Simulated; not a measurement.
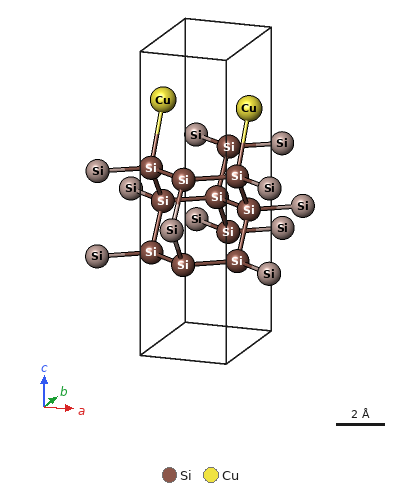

The structure (ball-and-stick view of the cell of the calculation, with the vacuum cut short, seen slightly off an axis; neighbours outside the cell are drawn fainter). An atom can appear more than once, as a periodic image.

Run report: CuSi6, single-point calculation (part 1 of 2)

CuSi6 (slab, 7 atoms in the cell), computed with DFT PBE, scalar-relativistic, plane waves, PAW, PAW set soft_1, spin-polarised.

The structure derives from an entry of the Crystallography Open Database. Figures and captions count atoms from 1; the log counts them from 0 in places.

Output
```
Engine: dft, aarch64-unknown-linux-gnu
Pseudopotentials: kind: paw
Pseudopotential: Si, paw, valence charge 4, recommended cutoff 420 eV (normal), [file]
Pseudopotential: Cu, paw, valence charge 19, recommended cutoff 420 eV (normal), [file]
Functional definition: PBE
  parameter kappa = 0.804
  parameter beta = 0.06672455060314922
  exchange = pbe_x(kappa = kappa, mu = beta*pi^2/3)
  correlation = pbe_c(beta = beta)
Crystal: 7 atoms, lattice volume = 438.383 Å³
Basis set: ecut = 420 eV, 8587 PW (Γ), exchange–correlation on 54×80×288 points (8 copies of the dense FFT grid, shifted against one another)
Bands: 29, of which v1, the nominal top of the filled ones, is band 22 counted from 1 (21 counted from 0)
Symmetry: 2 space group operations
k-points: 12 of 35 (time reversal used)
Non-local potential: Si, projectors of the file, l = 0: 2, l = 1: 2, l = 2: 1
Non-local potential: Cu, projectors of the file, l = 0: 3, l = 1: 2, l = 2: 3, l = 3: 1
PAW form: soft (Blöchl's): semilocal exchange-correlation on the pseudo side does not see the compensation charge
PAW one-centre angular grid: Si, 110 points (default); XC on 64 Gauss nodes
PAW one-centre angular grid: Cu, 590 points (default); XC on 64 Gauss nodes
Initial density: superposition of atomic densities (neutral atoms: chi_scale 0, normalization atom)
Starting moments: Σ|m| = 1 μB on 1 of 7 sites
Initial wavefunctions: pseudopotential atomic-orbital guess
Functional: x = pbe(κ = 0.804, μ = 0.2195149727645171), c = pbe(β = 0.06672455060314922)
SCF iter   1: F=—  HF=-10438.010928 eV  |F-HF|=—  |Δ(HF+E_count)|=         —  Δρ=1.33e-1 (↑3.17e-2 ↓1.33e-1)  dr2=2.15e2  dr2_m=1.09e1  M=3.205 μB ∫|m|=3.278 μB  β_m=1.00  ethr=3.10e-3  p=0.000 e·Å  D=2.81e-6 V/Å  ΔV_dip=-0.00 eV  dr2_dipole=5.23e1  V_vac-E_F(+/−)=4.71/4.71 eV  ⟨swp⟩=11.9  Hψ=4809  notcnv=0  defer=1
efield: sawtooth ramp at fractional position 0.8253 (placed from the atoms, in the widest stretch of the axis that holds none; the zero of the levels goes with the place), width 0.0400; the density the first Hamiltonian is built on has a dipole p = 0.000 e·Å; the dipole correction subtracts the counter field D = 2.81e-6 V/Å, which shifts the + side's vacuum level by -0.00 eV against the − side's; the planar-averaged density in the ramp window peaks in size at 5.4e-6 e/Å³
preconditioner: auto → LDOS  [metal: Δε(μ)=0.006 eV  Ē_g=5.948 eV  σ=0.050 eV  W_gap=0.07  n_scr=40 (ndim 8)  ℏωp=10.5 eV  f_vac=0.529  D(μ)=22.14/eV (n_scr^D=204)]
spin=Collinear: LDOS preconditioning applied to the charge; magnetization (m = ρ↑ − ρ↓) channel mixes plain (no charge-response kernel on spin).
SCF iter   2: F=—  HF=-10430.782735 eV  |F-HF|=—  |Δ(HF+E_count)|=    7.23e0  Δρ=7.52e-2 (↑7.52e-2 ↓5.71e-2)  dr2=1.14e2  dr2_m=1.06e0  M=3.054 μB ∫|m|=3.178 μB  β_m=0.30  ethr=3.10e-3  p=0.141 e·Å  D=5.80e-2 V/Å  ΔV_dip=-1.20 eV  dr2_dipole=2.09e1  V_vac-E_F(+/−)=4.08/5.28 eV  ⟨swp⟩=3.5  Hψ=1673  notcnv=0  defer=31  κ⁻¹=1.0e0(r=1)
SCF iter   3: F=—  HF=-10430.996729 eV  |F-HF|=—  |Δ(HF+E_count)|=   2.14e-1  Δρ=7.46e-2 (↑6.36e-2 ↓7.46e-2)  dr2=2.55e1  dr2_m=1.84e1  M=0.710 μB ∫|m|=0.726 μB  β_m=0.30  ethr=3.10e-3  p=0.338 e·Å  D=1.39e-1 V/Å  ΔV_dip=-2.89 eV  dr2_dipole=1.34e1  V_vac-E_F(+/−)=2.94/5.84 eV  ⟨swp⟩=6.7  Hψ=2039  notcnv=0  defer=52  κ⁻¹=6.2e-3(r=2)
SCF iter   4: F=—  HF=-10432.820140 eV  |F-HF|=—  |Δ(HF+E_count)|=    1.82e0  Δρ=6.60e-2 (↑3.46e-2 ↓6.60e-2)  dr2=4.89e0  dr2_m=9.97e0  M=0.356 μB ∫|m|=0.425 μB  β_m=0.30  ethr=3.10e-3  p=0.156 e·Å  D=6.45e-2 V/Å  ΔV_dip=-1.34 eV  dr2_dipole=1.10e0  V_vac-E_F(+/−)=3.88/5.22 eV  ⟨swp⟩=4.6  Hψ=1681  notcnv=0  defer=55  κ⁻¹=5.7e-3(r=3)
SCF iter   5: F=—  HF=-10433.167657 eV  |F-HF|=—  |Δ(HF+E_count)|=   3.48e-1  Δρ=4.31e-2 (↑2.77e-2 ↓4.31e-2)  dr2=1.83e0  dr2_m=4.95e0  M=0.283 μB ∫|m|=0.357 μB  β_m=0.30  ethr=3.10e-3  p=0.135 e·Å  D=5.59e-2 V/Å  ΔV_dip=-1.16 eV  dr2_dipole=5.09e-1  V_vac-E_F(+/−)=4.01/5.17 eV  ⟨swp⟩=2.7  Hψ=1207  notcnv=0  defer=54  κ⁻¹=6.0e-4(r=4)
SCF iter   6: F=—  HF=-10433.605651 eV  |F-HF|=—  |Δ(HF+E_count)|=   4.38e-1  Δρ=2.46e-2 (↑2.46e-2 ↓2.45e-2)  dr2=1.11e-1  dr2_m=2.41e0  M=0.255 μB ∫|m|=0.346 μB  β_m=0.30  ethr=3.10e-3  p=0.095 e·Å  D=3.91e-2 V/Å  ΔV_dip=-0.81 eV  dr2_dipole=3.08e-3  V_vac-E_F(+/−)=4.22/5.03 eV  ⟨swp⟩=2.7  Hψ=1190  notcnv=0  defer=50  κ⁻¹=4.1e-5(r=5)
SCF iter   7: F=—  HF=-10433.748253 eV  |F-HF|=—  |Δ(HF+E_count)|=   1.43e-1  Δρ=2.01e-2 (↑1.60e-2 ↓2.01e-2)  dr2=8.25e-2  dr2_m=1.31e0  M=0.225 μB ∫|m|=0.299 μB  β_m=0.39  ethr=2.58e-4  p=0.090 e·Å  D=3.71e-2 V/Å  ΔV_dip=-0.77 eV  dr2_dipole=5.59e-3  V_vac-E_F(+/−)=4.16/4.93 eV  ⟨swp⟩=3.1  Hψ=1366  notcnv=0  defer=53
Mixer restart at iter 7: flushing history
spin-set hold released at iteration 7 (site moments contracting): the magnetisation degrees of freedom join the quasi-Newton model from the next iteration; the mixer history was flushed
SCF iter   8: F=—  HF=-10433.834470 eV  |F-HF|=—  |Δ(HF+E_count)|=   8.62e-2  Δρ=1.16e-2 (↑1.16e-2 ↓1.10e-2)  dr2=1.73e-2  dr2_m=5.14e-1  M=0.216 μB ∫|m|=0.279 μB  β_m=0.55  ethr=1.92e-4  p=0.093 e·Å  D=3.82e-2 V/Å  ΔV_dip=-0.79 eV  dr2_dipole=1.66e-3  V_vac-E_F(+/−)=4.12/4.91 eV  ⟨swp⟩=2.0  Hψ=1117  notcnv=0  defer=52
density mixer auto → msr1: a metal under ldos (density of states about μ 0.99 of a free-electron gas's, 40 screened modes)
SCF iter   9: F=—  HF=-10433.940335 eV  |F-HF|=—  |Δ(HF+E_count)|=   1.06e-1  Δρ=5.99e-3 (↑3.18e-3 ↓5.99e-3)  dr2=2.12e-1  dr2_m=8.83e-3  M=0.206 μB ∫|m|=0.246 μB  β_m=0.43  ethr=4.02e-5  p=0.090 e·Å  D=3.69e-2 V/Å  ΔV_dip=-0.77 eV  dr2_dipole=3.05e-4  V_vac-E_F(+/−)=4.09/4.86 eV  ⟨swp⟩=2.7  Hψ=1463  notcnv=0  defer=52
SCF iter  10: F=—  HF=-10433.889527 eV  |F-HF|=—  |Δ(HF+E_count)|=   5.08e-2  Δρ=3.47e-4 (↑3.12e-4 ↓3.47e-4)  dr2=2.65e-3  dr2_m=2.76e-4  M=0.215 μB ∫|m|=0.252 μB  β_m=0.71  ethr=4.02e-5  p=0.095 e·Å  D=3.94e-2 V/Å  ΔV_dip=-0.82 eV  dr2_dipole=2.11e-5  V_vac-E_F(+/−)=4.03/4.85 eV  ⟨swp⟩=2.2  Hψ=1416  notcnv=0  defer=52
SCF iter  11: F=—  HF=-10433.894936 eV  |F-HF|=—  |Δ(HF+E_count)|=   5.41e-3  Δρ=3.67e-4 (↑3.06e-4 ↓3.67e-4)  dr2=6.34e-4  dr2_m=4.11e-4  M=0.279 μB ∫|m|=0.316 μB  β_m=0.86  ethr=6.17e-6  p=0.098 e·Å  D=4.05e-2 V/Å  ΔV_dip=-0.84 eV  dr2_dipole=6.79e-7  V_vac-E_F(+/−)=3.98/4.82 eV  ⟨swp⟩=2.0  Hψ=1296  notcnv=0  defer=52
SCF iter  12: F=—  HF=-10433.896584 eV  |F-HF|=—  |Δ(HF+E_count)|=   1.65e-3  Δρ=3.50e-4 (↑3.10e-4 ↓3.50e-4)  dr2=4.67e-4  dr2_m=4.04e-4  M=0.354 μB ∫|m|=0.398 μB  β_m=0.93  ethr=1.47e-6  p=0.098 e·Å  D=4.05e-2 V/Å  ΔV_dip=-0.84 eV  dr2_dipole=3.51e-5  V_vac-E_F(+/−)=3.97/4.81 eV  ⟨swp⟩=2.2  Hψ=1059  notcnv=0  defer=52
SCF iter  13: F=—  HF=-10433.898679 eV  |F-HF|=—  |Δ(HF+E_count)|=   2.09e-3  Δρ=3.56e-4 (↑3.13e-4 ↓3.56e-4)  dr2=2.27e-4  dr2_m=4.30e-4  M=0.420 μB ∫|m|=0.474 μB  β_m=0.96  ethr=1.09e-6  p=0.098 e·Å  D=4.06e-2 V/Å  ΔV_dip=-0.84 eV  dr2_dipole=1.25e-7  V_vac-E_F(+/−)=3.96/4.80 eV  ⟨swp⟩=2.6  Hψ=1088  notcnv=0  defer=52
SCF iter  14: F=—  HF=-10433.902241 eV  |F-HF|=—  |Δ(HF+E_count)|=   3.56e-3  Δρ=1.78e-4 (↑1.21e-4 ↓1.78e-4)  dr2=1.37e-4  dr2_m=8.48e-5  M=0.484 μB ∫|m|=0.577 μB  β_m=0.98  ethr=5.28e-7  p=0.098 e·Å  D=4.05e-2 V/Å  ΔV_dip=-0.84 eV  dr2_dipole=5.07e-5  V_vac-E_F(+/−)=3.96/4.80 eV  ⟨swp⟩=3.5  Hψ=1486  notcnv=0  defer=52
SCF iter  15: F=—  HF=-10433.902589 eV  |F-HF|=—  |Δ(HF+E_count)|=   3.48e-4  Δρ=1.01e-4 (↑8.89e-5 ↓1.01e-4)  dr2=1.01e-4  dr2_m=2.74e-5  M=0.485 μB ∫|m|=0.596 μB  β_m=0.95  ethr=3.18e-7  p=0.098 e·Å  D=4.03e-2 V/Å  ΔV_dip=-0.84 eV  dr2_dipole=2.92e-5  V_vac-E_F(+/−)=3.96/4.80 eV  ⟨swp⟩=2.5  Hψ=1083  notcnv=0  defer=52
SCF iter  16: F=—  HF=-10433.902593 eV  |F-HF|=—  |Δ(HF+E_count)|=   4.21e-6  Δρ=9.59e-5 (↑9.59e-5 ↓9.17e-5)  dr2=6.90e-6  dr2_m=3.47e-5  M=0.484 μB ∫|m|=0.601 μB  β_m=0.88  ethr=2.34e-7  p=0.098 e·Å  D=4.03e-2 V/Å  ΔV_dip=-0.83 eV  dr2_dipole=4.45e-7  V_vac-E_F(+/−)=3.96/4.80 eV  ⟨swp⟩=2.0  Hψ=1027  notcnv=0  defer=52
SCF iter  17: F=—  HF=-10433.902725 eV  |F-HF|=—  |Δ(HF+E_count)|=   1.32e-4  Δρ=3.06e-5 (↑3.06e-5 ↓3.03e-5)  dr2=1.52e-6  dr2_m=3.64e-6  M=0.489 μB ∫|m|=0.620 μB  β_m=0.94  ethr=1.60e-8  p=0.097 e·Å  D=4.02e-2 V/Å  ΔV_dip=-0.83 eV  dr2_dipole=2.14e-7  V_vac-E_F(+/−)=3.96/4.80 eV  ⟨swp⟩=3.8  Hψ=1546  notcnv=0  defer=52
SCF iter  18: F=—  HF=-10433.902737 eV  |F-HF|=—  |Δ(HF+E_count)|=   1.21e-5  Δρ=3.02e-5 (↑2.88e-5 ↓3.02e-5)  dr2=1.91e-6  dr2_m=3.39e-6  M=0.492 μB ∫|m|=0.636 μB  β_m=0.97  ethr=3.52e-9  p=0.097 e·Å  D=4.02e-2 V/Å  ΔV_dip=-0.83 eV  dr2_dipole=5.98e-7  V_vac-E_F(+/−)=3.96/4.80 eV  ⟨swp⟩=4.4  Hψ=1798  notcnv=0  defer=52
SCF iter  19: F=—  HF=-10433.902750 eV  |F-HF|=—  |Δ(HF+E_count)|=   1.30e-5  Δρ=2.32e-5 (↑1.68e-5 ↓2.32e-5)  dr2=2.53e-6  dr2_m=8.77e-7  M=0.491 μB ∫|m|=0.634 μB  β_m=0.99  ethr=3.52e-9  p=0.097 e·Å  D=4.02e-2 V/Å  ΔV_dip=-0.83 eV  dr2_dipole=9.73e-8  V_vac-E_F(+/−)=3.96/4.80 eV  ⟨swp⟩=3.2  Hψ=1465  notcnv=0  defer=52
SCF iter  20: F=—  HF=-10433.902753 eV  |F-HF|=—  |Δ(HF+E_count)|=   3.62e-6  Δρ=1.04e-5 (↑9.29e-6 ↓1.04e-5)  dr2=3.13e-7  dr2_m=3.78e-7  M=0.491 μB ∫|m|=0.636 μB  β_m=0.99  ethr=3.52e-9  p=0.097 e·Å  D=4.02e-2 V/Å  ΔV_dip=-0.83 eV  dr2_dipole=1.17e-7  V_vac-E_F(+/−)=3.96/4.80 eV  ⟨swp⟩=2.8  Hψ=1321  notcnv=0  defer=52
SCF iter  21: F=—  HF=-10433.902756 eV  |F-HF|=—  |Δ(HF+E_count)|=   2.61e-6  Δρ=5.56e-6 (↑5.56e-6 ↓4.84e-6)  dr2=2.39e-7  dr2_m=4.38e-8  M=0.490 μB ∫|m|=0.637 μB  β_m=0.91  ethr=7.27e-10  p=0.097 e·Å  D=4.02e-2 V/Å  ΔV_dip=-0.83 eV  dr2_dipole=2.59e-8  V_vac-E_F(+/−)=3.96/4.80 eV  ⟨swp⟩=3.8  Hψ=1556  notcnv=0  defer=52
SCF iter  22: F=—  HF=-10433.902756 eV  |F-HF|=—  |Δ(HF+E_count)|=   3.03e-7  Δρ=1.44e-6 (↑1.44e-6 ↓1.24e-6)  dr2=7.58e-9  dr2_m=5.74e-9  M=0.490 μB ∫|m|=0.638 μB  β_m=0.96  ethr=2.33e-10  p=0.097 e·Å  D=4.02e-2 V/Å  ΔV_dip=-0.83 eV  dr2_dipole=9.89e-10  V_vac-E_F(+/−)=3.96/4.80 eV  ⟨swp⟩=20.1  Hψ=7243  notcnv=0
SCF iter  23: F=—  HF=-10433.902756 eV  |F-HF|=—  |Δ(HF+E_count)|=   4.36e-8  Δρ=5.44e-7 (↑5.44e-7 ↓4.13e-7)  dr2=5.16e-9  dr2_m=6.86e-10  M=0.490 μB ∫|m|=0.639 μB  β_m=0.89  ethr=1.76e-11  p=0.097 e·Å  D=4.02e-2 V/Å  ΔV_dip=-0.83 eV  dr2_dipole=1.09e-9  V_vac-E_F(+/−)=3.96/4.80 eV  ⟨swp⟩=11.2  Hψ=4828  notcnv=0
SCF iter  24: F=—  HF=-10433.902756 eV  |F-HF|=—  |Δ(HF+E_count)|=   4.42e-9  Δρ=2.55e-7 (↑2.55e-7 ↓2.18e-7)  dr2=1.38e-9  dr2_m=9.91e-11  M=0.490 μB ∫|m|=0.639 μB  β_m=0.76  ethr=1.20e-11  p=0.097 e·Å  D=4.02e-2 V/Å  ΔV_dip=-0.83 eV  dr2_dipole=2.93e-10  V_vac-E_F(+/−)=3.96/4.80 eV  ⟨swp⟩=9.0  Hψ=4115  notcnv=0
SCF iter  25: F=-10433.902756 eV  HF=-10433.902756 eV  |F-HF|=9.46e-11  |Δ(HF+E_count)|=  5.84e-10  Δρ=8.30e-8 (↑8.30e-8 ↓8.02e-8)  dr2=3.14e-11  dr2_m=2.45e-11  M=0.490 μB ∫|m|=0.639 μB  ethr=3.21e-12  p=0.097 e·Å  D=4.02e-2 V/Å  ΔV_dip=-0.83 eV  dr2_dipole=6.34e-12  V_vac-E_F(+/−)=3.96/4.80 eV  ⟨swp⟩=8.1  Hψ=3905  notcnv=0
SCF 1 converged in 25 iterations: F = -10433.902756 eV  dr2 = 3.14e-11
  greatest PAW one-centre occupation: 1.000 electrons in one spin orbital (limit 2), on the Cu atom at site 6 (counted from 0), in its partial waves of l = 0
```

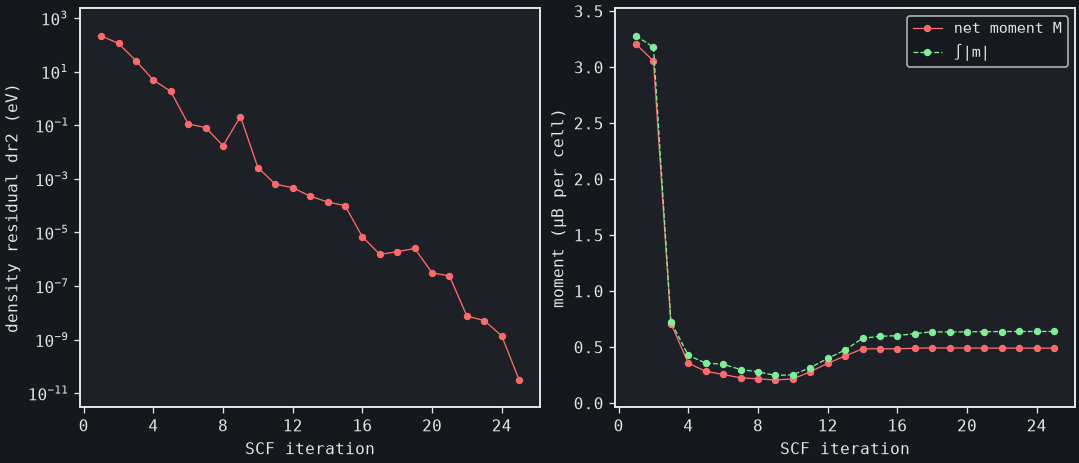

Convergence of the self-consistent field: density residual dr2 and magnetic moment against the SCF iteration. The residual comes down, with one marked jump up, by a factor of about 10, at step 9. The net moment goes from 3.2 to 0.5 μB per cell.

The PBE single point behind this (7 atoms in its input) took 99 s of wall time on one thread of Arm Neoverse V1, with a peak memory of 0.64 GiB. The command was `dft run input.yaml --threads 1 --pin off --max-ram 3072MiB --backend cpu --events-out ev --progress --plain --runs-dir out`. The host was shared, so the time is rough. The program was a development build.
